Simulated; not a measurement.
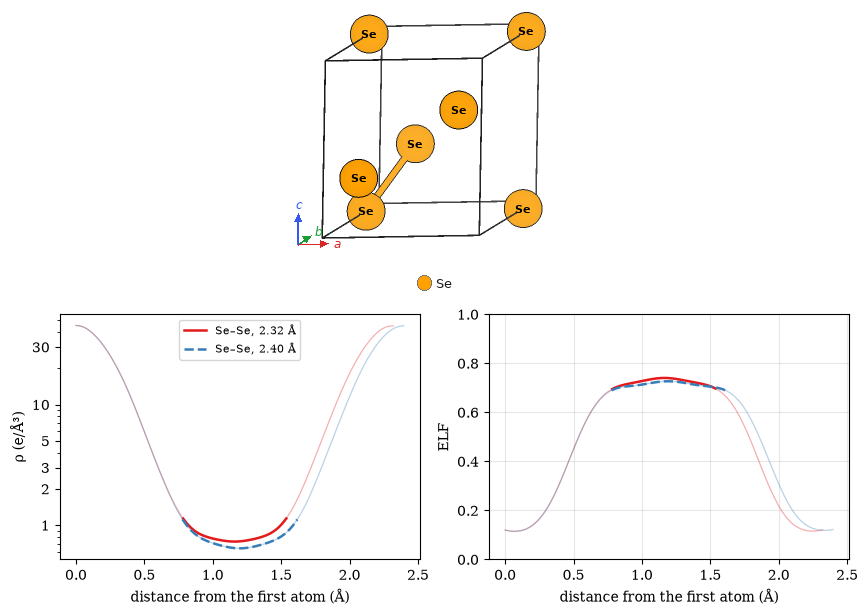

Figure 1: Se. Valence charge density (pseudo) and electron localisation function along straight lines between neighbouring atoms. Thin, pale parts lie inside the atomic spheres. The structure is drawn too.

Space group P1; changed on purpose from its base cell (cell strained at random at fixed volume); not relaxed (largest force 0.6 eV/Å).

Computed with an electronic-structure code, the program Kohn-Sham DFT of a periodic cell, PBE0, built-in PAW polarizable.

Core electrons are frozen (PAW), and the valence fields are smoothed inside the atomic spheres.

Question: What can be read from the curves?

Answer: Se–Se (2.32 Å): ρ is about 0.73 e/Å³ halfway; the ELF peaks at about 0.75 between the atoms.
Se–Se (2.40 Å): ρ is about 0.64 e/Å³ halfway; the ELF peaks at about 0.75 between the atoms.

The PBE0 band structure behind this (3 atoms in its input) took 4 min of wall time on 2 threads of Arm Neoverse V1, with a peak memory of 1.3 GiB. The host was shared, and the program was a development build.
